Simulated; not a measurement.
Polymorphs of BN told apart by optics

Method, alike for all: unnamed code, PBE, independent particles, without spin-orbit coupling, line width 0.2 eV (Gaussian).

Structure 1:

It takes space group F-43m (No. 216, cubic). The conventional cell has a = 3.615 Å, b = 3.615 Å, c = 3.615 Å, α = 90.00°, β = 90.00°, γ = 90.00°. N on site c has 4 B at 1.57 Å as nearest neighbours. Around B on site a lie 4 N at 1.57 Å.

Structure 2:

The structure is hexagonal, space group P6_3/mmc (No. 194). The conventional cell has a = 2.498 Å, b = 2.498 Å, c = 6.636 Å, α = 90.00°, β = 90.00°, γ = 120.00°. N on site d is surrounded by 3 B at 1.44 Å. B on site c is surrounded by 3 N at 1.44 Å.

Spectrum A:

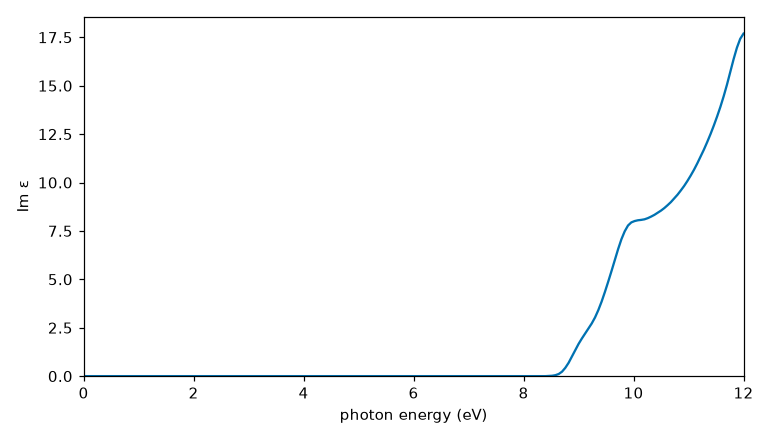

Spectrum B:

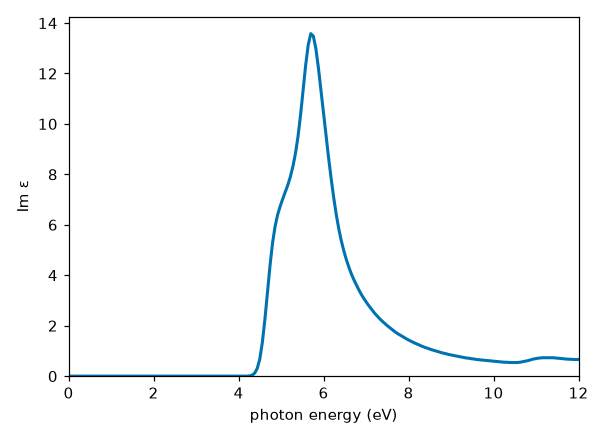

Task: Match each spectrum to its structure.

Result: A is structure 1 (F-43m, 5.9 Å³ an atom): least direct gap 8.83 eV, ε∞ = 4.71 along the first axis, strongest peak along the first axis at 12.03 eV. B is structure 2 (P6_3/mmc, 9.0 Å³ an atom): least direct gap 4.69 eV, ε∞ = 4.84 along the first axis, strongest peak along the first axis at 5.72 eV.

Measured cost of this study's runs, whether or not they are used above (PBE, BN, cutoff 420 eV), on shared hosts:

| run | atoms | k-mesh | dense mesh | hardware | wall time |
| --- | --- | --- | --- | --- | --- |
| SCF and bands | 2 | 11×11×11 | – | 4 threads of AMD EPYC 9R45 (Zen 5) | 0.21 s |
| SCF and optical response | 2 | 11×11×11 | 16×16×16 | 4 threads of AMD EPYC 9R45 (Zen 5) | 1.1 s |
| SCF and bands | 4 | 10×10×4 | – | 4 threads of Arm Neoverse V1 | 0.81 s |
| SCF and optical response | 4 | 10×10×4 | 15×15×5 | 4 threads of Arm Neoverse V1 | 8.3 s |
